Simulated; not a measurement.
# La3In (Pm-3m): cell relaxations under several functionals, by script

Wanted for La3In (Pm-3m): cell relaxations under several functionals.

The COD entry's cell or inner coordinates are ideal or old and differ from later refinements, so a difference from it is no clean test against experiment.

Program: an electronic-structure code through its Python package. The levels of theory stand in the script. These are calculated values, not measurements.

### 1 The structure

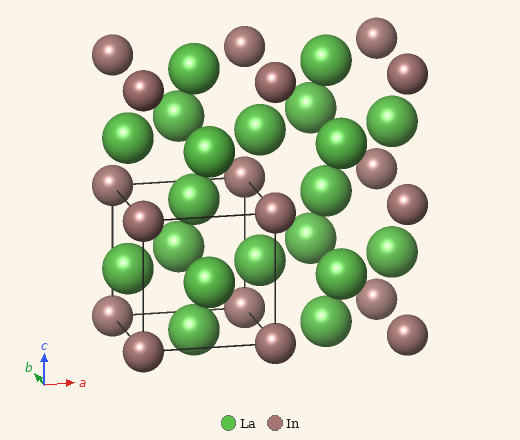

The structure that the script starts from, seen slightly off an axis (lanthanum green, indium brown). 2×1×2 cells are drawn. Atoms on cell faces are repeated.

No structure file is read: the coordinates are typed or built in the script.

### 2 The script

lattice_la3in.py

```python
"""How the lattice of La3In depends on the functional."""

import dft as az
import numpy as np
from pymatgen.core import Lattice, Structure
from pymatgen.io.ase import AseAtomsAdaptor

def edges_and_angles(cell):
    cell = np.asarray(cell)
    a, b, c = np.linalg.norm(cell, axis=1)
    cosines = cell[1] @ cell[2] / (b * c), cell[0] @ cell[2] / (a * c), cell[0] @ cell[1] / (a * b)
    return (a, b, c, *np.degrees(np.arccos(cosines)))

pmg_structure = Structure(
    Lattice([(5.11, 0.0, 0.0), (0.0, 5.11, 0.0), (0.0, 0.0, 5.11)]),
    ["La", "La", "La", "In"],
    [
        (0.0, 0.5, 0.5),
        (0.5, 0.0, 0.5),
        (0.5, 0.5, 0.0),
        (0.0, 0.0, 0.0),
    ],
)
la3in = az.Crystal.from_ase(AseAtomsAdaptor.get_atoms(pmg_structure))

setup = (
    la3in.calculation()
    .kpoints(5)
    .occupations(az.OccupationsMethod.FERMI_DIRAC)
    .scf(tolerance=1e-08)
    .relax(cell=True, force_tolerance=0.02, max_steps=100)
)

levels = [("blyp", "d3bj"), ("pbesol", "none"), ("lda", "none")]
print("level            a       b       c    alpha   beta  gamma  V/atom  steps")
for name, dispersion in levels:
    seen = []
    run = setup.functional(name, dispersion=dispersion).session().plan()
    res = run.execute(on_event=lambda e: seen.append(e) if e["event"] == "relax_step" else None)
    cell = res.lattice.cell_ang
    label = name if dispersion == "none" else f"{name}+{dispersion}"
    print("{:13s} {:7.4f} {:7.4f} {:7.4f} {:6.2f} {:6.2f} {:6.2f}".format(label, *edges_and_angles(cell)), f"{abs(np.linalg.det(cell)) / len(res.lattice.sites):7.3f} {len(seen):5d}")
```

### 3 The calls as engine input

The engine receives this input (first run):

```yaml
crystal:
  lattice:
    - [5.11, 0.0, 0.0]
    - [0.0, 5.11, 0.0]
    - [0.0, 0.0, 5.11]
  atoms:
    - { symbol: La, position: [0.0, 0.5, 0.5] }
    - { symbol: La, position: [0.5, 0.0, 0.5] }
    - { symbol: La, position: [0.5, 0.5, 0.0] }
    - { symbol: In, position: [0.0, 0.0, 0.0] }
kpoints:
  mp_grid:
    grid: [5, 5, 5]
hamiltonian:
  xc: blyp
  dispersion: d3bj
scf:
  convergence:
    dr2_threshold: 1.0e-08
  occupations:
    method: fermi_dirac
relax:
  f_tol: 0.02
  max_steps: 100
  cell: {}
```

### 4 The run

Launch:

```bash
> python lattice_la3in.py
```

The log of the run:

```text
level            a       b       c    alpha   beta  gamma  V/atom  steps
DeckWarning: basis.ecutwfc = 420 eV, auto-derived from the records' recommended cutoffs: set by La (normal level)
DeckWarning: relax.cell: scf.convergence.dr2_threshold = 1e-8 eV is looser than the 4e-10 eV advised for a relaxation that steers and ends on the stress (1e-10 eV for each atom of the cell: 4). What an SCF threshold leaves in a stress goes as its square root, and in the free energy as the threshold itself, and one [...]
blyp+d3bj      4.9687  4.9687  4.9687  90.00  90.00  90.00  30.668     4
pbesol         4.9707  4.9707  4.9707  90.00  90.00  90.00  30.704     4
lda            4.9085  4.9085  4.9085  90.00  90.00  90.00  29.566     5
```

(Warnings from the package without file and line, shortened.)

Wall time 30 s (1 thread of Arm Neoverse V2, shared host); peak memory 0.55 GiB.

### 5 Inputs of later runs

The engine's inputs for the other runs:

Run 2, against run 1:

```diff
@@ -15,2 +15,2 @@
-  xc: blyp
-  dispersion: d3bj
+  xc: pbesol
+  dispersion: none
```

Run 3, against run 1:

```diff
@@ -15,2 +15,2 @@
-  xc: blyp
-  dispersion: d3bj
+  xc: lda
+  dispersion: none
```

### 6 Run by run

From the records of these 3 runs:

| run | functional | dispersion | energy (eV/atom) | final volume (Å³/atom) | pressure (GPa) | SCF cycles in all | CPU time (s) |
| --- | --- | --- | --- | --- | --- | --- | --- |
| 1 | blyp | d3bj | -6106.5137 | 30.67 | -0.02 | 24 | 8.9 |
| 2 | pbesol | none | -6002.6572 | 30.70 | -0.01 | 23 | 8.7 |
| 3 | lda | none | -5921.7614 | 29.57 | 0.00 | 27 | 10 |

Energies are free energies F = E - TS of the smeared occupations. Totals hang on method, basis and potentials, so only like runs compare.

### 7 How the relaxation of run 1 went

Step by step:

| step | energy from step 1 (eV/cell) | largest force component (eV/Å) | pressure (GPa) | volume (Å³) |
| --- | --- | --- | --- | --- |
| 1 | 0.0000 | 0.0000 | -3.16 | 133.43 |
| 2 | -0.1150 | 0.0000 | 0.16 | 122.18 |
| 3 | -0.1152 | 0.0000 | -0.02 | 122.67 |
| 4 | -0.1146 | 0.0000 | -0.02 | 122.67 |

Step 1 is the start. Step 4 repeats the geometry before it on a plane-wave basis chosen anew for that cell, so its energy need not be comparable with the rows above.

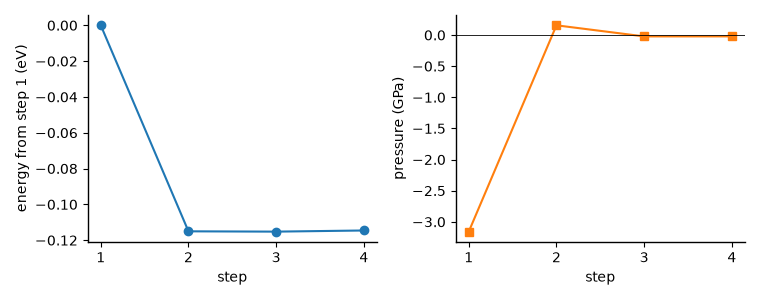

Energy and pressure along the relaxation.

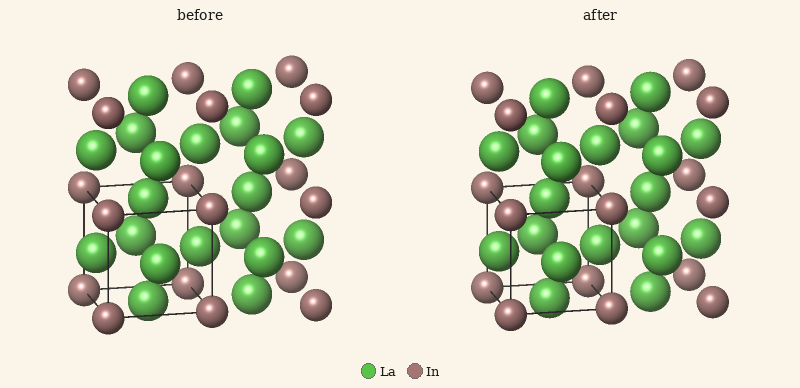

Before and after, at one scale.

|  | before | after | change |
| --- | --- | --- | --- |
| a (Å) | 5.110 | 4.969 | -2.8 % |
| b (Å) | 5.110 | 4.969 | -2.8 % |
| c (Å) | 5.110 | 4.969 | -2.8 % |
| volume (Å³/atom) | 33.36 | 30.67 | -8.1 % |
| shortest distance (Å) | 3.613 | 3.513 | -2.8 % |
| space group (0.01 Å) | Pm-3m | Pm-3m | same |

Forces and stress were held to the start's 48 operations: a distortion of lower symmetry was not tested.

### 8 How the relaxation of run 3 went

Relaxation path:

| step | energy from step 1 (eV/cell) | largest force component (eV/Å) | pressure (GPa) | volume (Å³) |
| --- | --- | --- | --- | --- |
| 1 | 0.0000 | 0.0000 | -4.54 | 133.43 |
| 2 | -0.2377 | 0.0000 | 0.33 | 117.45 |
| 3 | -0.2385 | 0.0000 | -0.07 | 118.42 |
| 4 | -0.2385 | 0.0000 | 0.00 | 118.26 |
| 5 | -0.2380 | 0.0000 | 0.00 | 118.26 |

Step 1 is the start. Step 5 repeats the geometry before it on a plane-wave basis chosen anew for that cell, so its energy need not be comparable with the rows above.

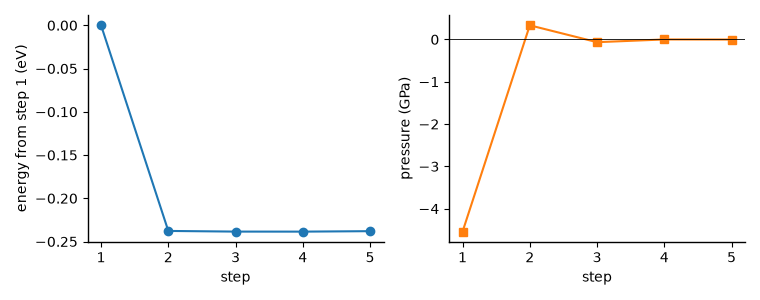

Energy and pressure along the relaxation.

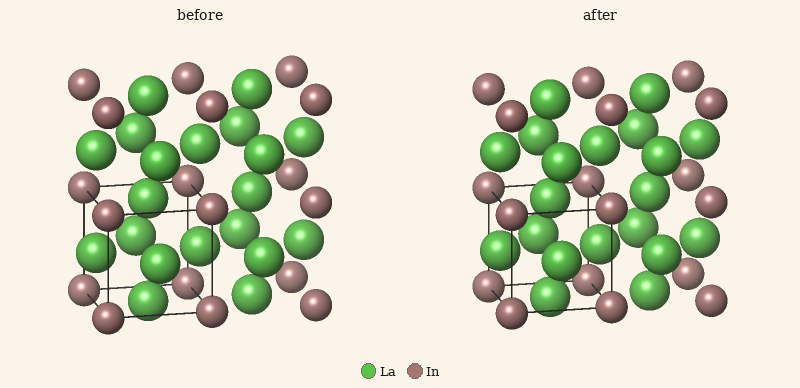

Before and after, at one scale.

|  | before | after | change |
| --- | --- | --- | --- |
| a (Å) | 5.110 | 4.909 | -3.9 % |
| b (Å) | 5.110 | 4.909 | -3.9 % |
| c (Å) | 5.110 | 4.909 | -3.9 % |
| volume (Å³/atom) | 33.36 | 29.57 | -11.4 % |
| shortest distance (Å) | 3.613 | 3.471 | -3.9 % |
| space group (0.01 Å) | Pm-3m | Pm-3m | same |

Forces and stress were held to the start's 48 operations: a distortion of lower symmetry was not tested.

### 9 Results

| quantity | value |
| --- | --- |
| runs compared | 3 |
| relaxed volume | 29.57 (lda) to 30.70 Å³/atom (pbesol) |

What this shows: From smallest to largest: LDA (29.57 Å³ an atom, -11.4 % against the start), BLYP+D3BJ (30.67 Å³ an atom, -8.1 % against the start) and PBEsol (30.70 Å³ an atom, -8.0 % against the start). The spread is 3.8 % in volume. In run 1, the volume shrank by 8.1 % over 2 moves, and the space group stayed Pm-3m. In run 3, the volume shrank by 11.4 % over 3 moves, and the space group stayed Pm-3m. Reading the output:
- Forces vanish by symmetry, so the ions can't move, and the end may be a saddle.
- BLYP and dispersion corrections can be off by several per cent in the lattices of metals, and by several GPa in the pressure at a fixed cell.
- For a metal this k-point mesh is coarse: on a finer one energies can move by several to tens of meV an atom and pressures by half a GPa or more, differences at one mesh by less.
- Of the deposited cell: the entry's cell lengths or inner coordinates differ somewhat from later room-temperature determinations.
